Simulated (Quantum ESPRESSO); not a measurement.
**Band-structure run, with input and output: P (part 1 of 3)**

System: P (Cmce, 4 atoms in the cell).
Method: Kohn-Sham DFT of a periodic cell, PBE, PseudoDojo 0.4 SR PBE stringent, no spin polarisation (Quantum ESPRESSO 7.5).

The structure derives from a Materials Project entry.

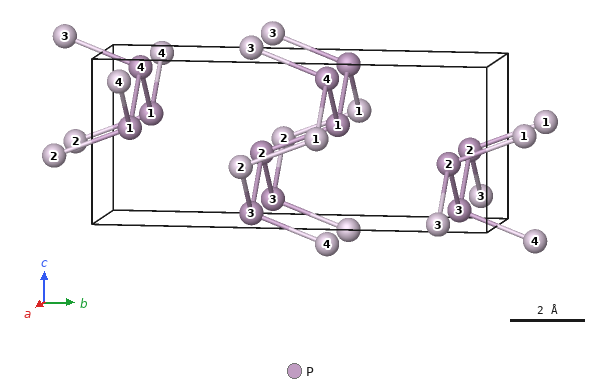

**Figure 1.** The structure (ball-and-stick view of the cell 2 times as large as that of the calculation, set on its symmetry axes, seen slightly off an axis; neighbours outside the cell are drawn fainter; atoms are numbered from 1 in the order of the input). An atom can appear more than once, as a periodic image.

### The input
```
&CONTROL
  calculation = 'scf'
  prefix = 'pwscf'
  outdir = './tmp'
  pseudo_dir = './pseudo'
  tprnfor = .true.
  tstress = .true.
  disk_io = 'low'
/
&SYSTEM
  ibrav = 0
  celldm(1) = 8
  nat = 4
  ntyp = 1
  ecutwfc = 44
  nbnd = 16
  occupations = 'smearing'
  smearing = 'fd'
  degauss = 0.00367493
/
&ELECTRONS
  conv_thr = 8d-10
  electron_maxstep = 120
  mixing_beta = 0.5
/
ATOMIC_SPECIES
P     30.9738 P.upf
CELL_PARAMETERS alat
  0.3892229035355  -1.2909280701484   0.0000000000000
  0.3892229035355   1.2909280701484   0.0000000000000
  0.0000000000000   0.0000000000000   1.0732783594003
ATOMIC_POSITIONS crystal
P      0.9041431300    0.0958568700    0.5888151700
P      0.0958568700    0.9041431300    0.4111848300
P      0.5958568700    0.4041431300    0.0888151700
P      0.4041431300    0.5958568700    0.9111848300
K_POINTS automatic
8 8 6 0 0 0
```

### File pp_density.in
```
&INPUTPP
  prefix = 'pwscf'
  outdir = './tmp'
  filplot = 'density.dat'
  plot_num = 0
/
&PLOT
  nfile = 1
  filepp(1) = 'density.dat'
  iflag = 3
  output_format = 6
  fileout = 'density.cube'
/
```

### File pp_potential.in
```
&INPUTPP
  prefix = 'pwscf'
  outdir = './tmp'
  filplot = 'potential.dat'
  plot_num = 11
/
&PLOT
  nfile = 1
  filepp(1) = 'potential.dat'
  iflag = 3
  output_format = 6
  fileout = 'potential.cube'
/
```

### File pp_elf.in
```
&INPUTPP
  prefix = 'pwscf'
  outdir = './tmp'
  filplot = 'elf.dat'
  plot_num = 8
/
&PLOT
  nfile = 1
  filepp(1) = 'elf.dat'
  iflag = 3
  output_format = 6
  fileout = 'elf.cube'
/
```

### File bands.in
```
&CONTROL
  calculation = 'bands'
  prefix = 'pwscf'
  outdir = './tmp'
  pseudo_dir = './pseudo'
  disk_io = 'low'
  verbosity = 'high'
/
&SYSTEM
  ibrav = 0
  celldm(1) = 8
  nat = 4
  ntyp = 1
  ecutwfc = 44
  nbnd = 16
  occupations = 'smearing'
  smearing = 'fd'
  degauss = 0.00367493
/
&ELECTRONS
  conv_thr = 1d-08
  electron_maxstep = 120
  mixing_beta = 0.5
  diago_full_acc = .true.
  startingwfc = 'random'
/
ATOMIC_SPECIES
P     30.9738 P.upf
CELL_PARAMETERS alat
  0.3892229035355  -1.2909280701484   0.0000000000000
  0.3892229035355   1.2909280701484   0.0000000000000
  0.0000000000000   0.0000000000000   1.0732783594003
ATOMIC_POSITIONS crystal
P      0.9041431300    0.0958568700    0.5888151700
P      0.0958568700    0.9041431300    0.4111848300
P      0.5958568700    0.4041431300    0.0888151700
P      0.4041431300    0.5958568700    0.9111848300
K_POINTS crystal
60
 0.0000000000  0.0000000000  0.0000000000 1
 0.0454544179  0.0454544179  0.0000000000 1
 0.0909088358  0.0909088358  0.0000000000 1
 0.1363632536  0.1363632536  0.0000000000 1
 0.1818176715  0.1818176715  0.0000000000 1
 0.2272720894  0.2272720894  0.0000000000 1
 0.2727265073  0.2727265073  0.0000000000 1
 0.0000000000  0.5000000000  0.0000000000 1
 0.0000000000  0.5000000000  0.1250000000 1
 0.0000000000  0.5000000000  0.2500000000 1
 0.0000000000  0.5000000000  0.3750000000 1
 0.0000000000  0.5000000000  0.5000000000 1
 0.2727265073  0.2727265073  0.5000000000 1
 0.2337655777  0.2337655777  0.5000000000 1
 0.1948046481  0.1948046481  0.5000000000 1
 0.1558437184  0.1558437184  0.5000000000 1
 0.1168827888  0.1168827888  0.5000000000 1
 0.0779218592  0.0779218592  0.5000000000 1
 0.0389609296  0.0389609296  0.5000000000 1
 0.0000000000  0.0000000000  0.5000000000 1
 0.0000000000  0.0000000000  0.4000000000 1
 0.0000000000  0.0000000000  0.3000000000 1
 0.0000000000  0.0000000000  0.2000000000 1
 0.0000000000  0.0000000000  0.1000000000 1
 0.0000000000  0.0000000000  0.0000000000 1
-0.1250000000  0.1250000000  0.0000000000 1
-0.2500000000  0.2500000000  0.0000000000 1
-0.3750000000  0.3750000000  0.0000000000 1
-0.5000000000  0.5000000000  0.0000000000 1
-0.4675323582  0.5324676418  0.0000000000 1
-0.4350647164  0.5649352836  0.0000000000 1
-0.4025970745  0.5974029255  0.0000000000 1
-0.3701294327  0.6298705673  0.0000000000 1
-0.3376617909  0.6623382091  0.0000000000 1
-0.3051941491  0.6948058509  0.0000000000 1
-0.2727265073  0.7272734927  0.0000000000 1
-0.2727265073  0.7272734927  0.1000000000 1
-0.2727265073  0.7272734927  0.2000000000 1
-0.2727265073  0.7272734927  0.3000000000 1
-0.2727265073  0.7272734927  0.4000000000 1
-0.2727265073  0.7272734927  0.5000000000 1
-0.3051941491  0.6948058509  0.5000000000 1
-0.3376617909  0.6623382091  0.5000000000 1
-0.3701294327  0.6298705673  0.5000000000 1
-0.4025970745  0.5974029255  0.5000000000 1
-0.4350647164  0.5649352836  0.5000000000 1
-0.4675323582  0.5324676418  0.5000000000 1
-0.5000000000  0.5000000000  0.5000000000 1
-0.5000000000  0.5000000000  0.4166666667 1
-0.5000000000  0.5000000000  0.3333333333 1
-0.5000000000  0.5000000000  0.2500000000 1
-0.5000000000  0.5000000000  0.1666666667 1
-0.5000000000  0.5000000000  0.0833333333 1
-0.5000000000  0.5000000000  0.0000000000 1
 0.0000000000  0.0000000000  0.5000000000 1
-0.1000000000  0.1000000000  0.5000000000 1
-0.2000000000  0.2000000000  0.5000000000 1
-0.3000000000  0.3000000000  0.5000000000 1
-0.4000000000  0.4000000000  0.5000000000 1
-0.5000000000  0.5000000000  0.5000000000 1
```

Hardware: 1 thread of Intel Xeon @ 2.50GHz (Skylake/Cascade Lake), 12 GiB of memory available, shared host.

Command:
```bash
OMP_NUM_THREADS=1 pw.x -in pw.in > pw.out
OMP_NUM_THREADS=1 pp.x -in pp_density.in > pp_density.out
OMP_NUM_THREADS=1 pp.x -in pp_potential.in > pp_potential.out
OMP_NUM_THREADS=1 pp.x -in pp_elf.in > pp_elf.out
OMP_NUM_THREADS=1 pw.x -in bands.in > bands.out
```

### Output
```
This program is part of the open-source Quantum ESPRESSO suite
     for quantum simulation of materials; please cite
         "P. Giannozzi et al., J. Phys.:Condens. Matter 21 395502 (2009);
         "P. Giannozzi et al., J. Phys.:Condens. Matter 29 465901 (2017);
         "P. Giannozzi et al., J. Chem. Phys. 152 154105 (2020);
          URL
     in publications or presentations arising from this work. More details at

     Message from routine setup:
     using ibrav=0 with symmetry is DISCOURAGED, use correct ibrav instead

     G-vector sticks info
     --------------------
     sticks:   dense  smooth     PW     G-vecs:    dense   smooth      PW
     Sum         899     899    307                21763    21763    4263

     Using Slab Decomposition

     bravais-lattice index     =            0
     lattice parameter (alat)  =       8.0000  a.u.
     unit-cell volume          =     552.2208 (a.u.)^3
     number of atoms/cell      =            4
     number of atomic types    =            1
     number of electrons       =        20.00
     number of Kohn-Sham states=           16
     kinetic-energy cutoff     =      44.0000  Ry
     charge density cutoff     =     176.0000  Ry
     scf convergence threshold =      8.0E-10
     mixing beta               =       0.5000
     number of iterations used =            8  plain     mixing
     Exchange-correlation= PBE
                           (   1   4   3   4   0   0   0)

     celldm(1)=   8.000000  celldm(2)=   0.000000  celldm(3)=   0.000000
     celldm(4)=   0.000000  celldm(5)=   0.000000  celldm(6)=   0.000000

     crystal axes: (cart. coord. in units of alat)
               a(1) = (   0.389223  -1.290928   0.000000 )
               a(2) = (   0.389223   1.290928   0.000000 )
               a(3) = (   0.000000   0.000000   1.073278 )

     reciprocal axes: (cart. coord. in units 2 pi/alat)
               b(1) = (  1.284611 -0.387318  0.000000 )
               b(2) = (  1.284611  0.387318 -0.000000 )
               b(3) = ( -0.000000  0.000000  0.931725 )

     PseudoPot. # 1 for P  read from file:
     P.upf
     Pseudo is Norm-conserving + core correction, Zval =  5.0
     Generated using ONCVPSP code by D. R. Hamann
     Using radial grid of 1298 points,  6 beta functions with:
                l(1) =   0
                l(2) =   0
                l(3) =   1
                l(4) =   1
                l(5) =   2
                l(6) =   2

     atomic species   valence    mass     pseudopotential
     P                 5.00    30.97380     P ( 1.00)

      8 Sym. Ops., with inversion, found ( 4 have fractional translation)

   Cartesian axes

     site n.     atom                  positions (alat units)
         1        P      tau(   1) = (   0.3892229  -1.0434394   0.6319626  )
         2        P      tau(   2) = (   0.3892229   1.0434394   0.4413158  )
         3        P      tau(   3) = (   0.3892229  -0.2474886   0.0953234  )
         4        P      tau(   4) = (   0.3892229   0.2474886   0.9779550  )

     number of k points=    84  Fermi-Dirac smearing, width (Ry)=  0.0037
                       cart. coord. in units 2pi/alat
        k(    1) = (   0.0000000   0.0000000   0.0000000), wk =   0.0052083
        k(    2) = (   0.0000000   0.0000000   0.1552875), wk =   0.0104167
        k(    3) = (   0.0000000   0.0000000   0.3105749), wk =   0.0104167
        k(    4) = (   0.0000000   0.0000000  -0.4658624), wk =   0.0052083
        k(    5) = (   0.1605764   0.0484148   0.0000000), wk =   0.0208333
        k(    6) = (   0.1605764   0.0484148   0.1552875), wk =   0.0416667
        k(    7) = (   0.1605764   0.0484148   0.3105749), wk =   0.0416667
        k(    8) = (   0.1605764   0.0484148  -0.4658624), wk =   0.0208333
        k(    9) = (   0.3211527   0.0968296   0.0000000), wk =   0.0208333
        k(   10) = (   0.3211527   0.0968296   0.1552875), wk =   0.0416667
        k(   11) = (   0.3211527   0.0968296   0.3105749), wk =   0.0416667
        k(   12) = (   0.3211527   0.0968296  -0.4658624), wk =   0.0208333
        k(   13) = (   0.4817291   0.1452443   0.0000000), wk =   0.0208333
        k(   14) = (   0.4817291   0.1452443   0.1552875), wk =   0.0416667
        k(   15) = (   0.4817291   0.1452443   0.3105749), wk =   0.0416667
        k(   16) = (   0.4817291   0.1452443  -0.4658624), wk =   0.0208333
        k(   17) = (  -0.6423055  -0.1936591   0.0000000), wk =   0.0104167
        k(   18) = (  -0.6423055  -0.1936591   0.1552875), wk =   0.0208333
        k(   19) = (  -0.6423055  -0.1936591   0.3105749), wk =   0.0208333
        k(   20) = (  -0.6423055  -0.1936591  -0.4658624), wk =   0.0104167
        k(   21) = (   0.3211527   0.0000000   0.0000000), wk =   0.0104167
        k(   22) = (   0.3211527   0.0000000   0.1552875), wk =   0.0208333
        k(   23) = (   0.3211527   0.0000000   0.3105749), wk =   0.0208333
        k(   24) = (   0.3211527   0.0000000  -0.4658624), wk =   0.0104167
        k(   25) = (   0.4817291   0.0484148   0.0000000), wk =   0.0208333
        k(   26) = (   0.4817291   0.0484148   0.1552875), wk =   0.0416667
        k(   27) = (   0.4817291   0.0484148   0.3105749), wk =   0.0416667
        k(   28) = (   0.4817291   0.0484148  -0.4658624), wk =   0.0208333
        k(   29) = (   0.6423055   0.0968296   0.0000000), wk =   0.0208333
        k(   30) = (   0.6423055   0.0968296   0.1552875), wk =   0.0416667
        k(   31) = (   0.6423055   0.0968296   0.3105749), wk =   0.0416667
        k(   32) = (   0.6423055   0.0968296  -0.4658624), wk =   0.0208333
        k(   33) = (  -0.4817291  -0.2420739   0.0000000), wk =   0.0208333
        k(   34) = (  -0.4817291  -0.2420739   0.1552875), wk =   0.0416667
        k(   35) = (  -0.4817291  -0.2420739   0.3105749), wk =   0.0416667
        k(   36) = (  -0.4817291  -0.2420739  -0.4658624), wk =   0.0208333
        k(   37) = (  -0.3211527  -0.1936591   0.0000000), wk =   0.0208333
        k(   38) = (  -0.3211527  -0.1936591   0.1552875), wk =   0.0416667
        k(   39) = (  -0.3211527  -0.1936591   0.3105749), wk =   0.0416667
        k(   40) = (  -0.3211527  -0.1936591  -0.4658624), wk =   0.0208333
        k(   41) = (  -0.1605764  -0.1452443   0.0000000), wk =   0.0208333
        k(   42) = (  -0.1605764  -0.1452443   0.1552875), wk =   0.0416667
        k(   43) = (  -0.1605764  -0.1452443   0.3105749), wk =   0.0416667
        k(   44) = (  -0.1605764  -0.1452443  -0.4658624), wk =   0.0208333
        k(   45) = (   0.0000000  -0.0968296   0.0000000), wk =   0.0104167
        k(   46) = (   0.0000000  -0.0968296   0.1552875), wk =   0.0208333
        k(   47) = (   0.0000000  -0.0968296   0.3105749), wk =   0.0208333
        k(   48) = (   0.0000000  -0.0968296  -0.4658624), wk =   0.0104167
        k(   49) = (   0.6423055   0.0000000   0.0000000), wk =   0.0104167
        k(   50) = (   0.6423055   0.0000000   0.1552875), wk =   0.0208333
        k(   51) = (   0.6423055   0.0000000   0.3105749), wk =   0.0208333
        k(   52) = (   0.6423055   0.0000000  -0.4658624), wk =   0.0104167
        k(   53) = (   0.8028818   0.0484148   0.0000000), wk =   0.0208333
        k(   54) = (   0.8028818   0.0484148   0.1552875), wk =   0.0416667
        k(   55) = (   0.8028818   0.0484148   0.3105749), wk =   0.0416667
        k(   56) = (   0.8028818   0.0484148  -0.4658624), wk =   0.0208333
        k(   57) = (  -0.3211527  -0.2904887   0.0000000), wk =   0.0208333
        k(   58) = (  -0.3211527  -0.2904887   0.1552875), wk =   0.0416667
        k(   59) = (  -0.3211527  -0.2904887   0.3105749), wk =   0.0416667
        k(   60) = (  -0.3211527  -0.2904887  -0.4658624), wk =   0.0208333
        k(   61) = (  -0.1605764  -0.2420739   0.0000000), wk =   0.0208333
        k(   62) = (  -0.1605764  -0.2420739   0.1552875), wk =   0.0416667
        k(   63) = (  -0.1605764  -0.2420739   0.3105749), wk =   0.0416667
        k(   64) = (  -0.1605764  -0.2420739  -0.4658624), wk =   0.0208333
        k(   65) = (   0.0000000  -0.1936591   0.0000000), wk =   0.0104167
        k(   66) = (   0.0000000  -0.1936591   0.1552875), wk =   0.0208333
        k(   67) = (   0.0000000  -0.1936591   0.3105749), wk =   0.0208333
        k(   68) = (   0.0000000  -0.1936591  -0.4658624), wk =   0.0104167
        k(   69) = (   0.9634582   0.0000000   0.0000000), wk =   0.0104167
        k(   70) = (   0.9634582   0.0000000   0.1552875), wk =   0.0208333
        k(   71) = (   0.9634582   0.0000000   0.3105749), wk =   0.0208333
        k(   72) = (   0.9634582   0.0000000  -0.4658624), wk =   0.0104167
        k(   73) = (  -0.1605764  -0.3389035   0.0000000), wk =   0.0208333
        k(   74) = (  -0.1605764  -0.3389035   0.1552875), wk =   0.0416667
        k(   75) = (  -0.1605764  -0.3389035   0.3105749), wk =   0.0416667
        k(   76) = (  -0.1605764  -0.3389035  -0.4658624), wk =   0.0208333
        k(   77) = (   0.0000000  -0.2904887   0.0000000), wk =   0.0104167
        k(   78) = (   0.0000000  -0.2904887   0.1552875), wk =   0.0208333
        k(   79) = (   0.0000000  -0.2904887   0.3105749), wk =   0.0208333
        k(   80) = (   0.0000000  -0.2904887  -0.4658624), wk =   0.0104167
        k(   81) = (  -1.2846109   0.0000000   0.0000000), wk =   0.0052083
        k(   82) = (  -1.2846109   0.0000000   0.1552875), wk =   0.0104167
        k(   83) = (  -1.2846109   0.0000000   0.3105749), wk =   0.0104167
        k(   84) = (  -1.2846109   0.0000000  -0.4658624), wk =   0.0052083

     Dense  grid:    21763 G-vectors     FFT dimensions: (  48,  48,  40)

     Initial potential from superposition of free atoms

     starting charge      19.9994, renormalised to      20.0000
     Starting wfcs are   16 randomized atomic wfcs

     Self-consistent Calculation

     iteration #  1     ecut=    44.00 Ry     beta= 0.50
     Davidson diagonalization with overlap
     ethr =  1.00E-02,  avg # of iterations =  4.2
```

Time and hardware: the PBE band structure behind this (4 atoms in its input) took 3.6 min on one thread of Intel Xeon Platinum 8259CL (Skylake/Cascade Lake). The machine was shared with other jobs.
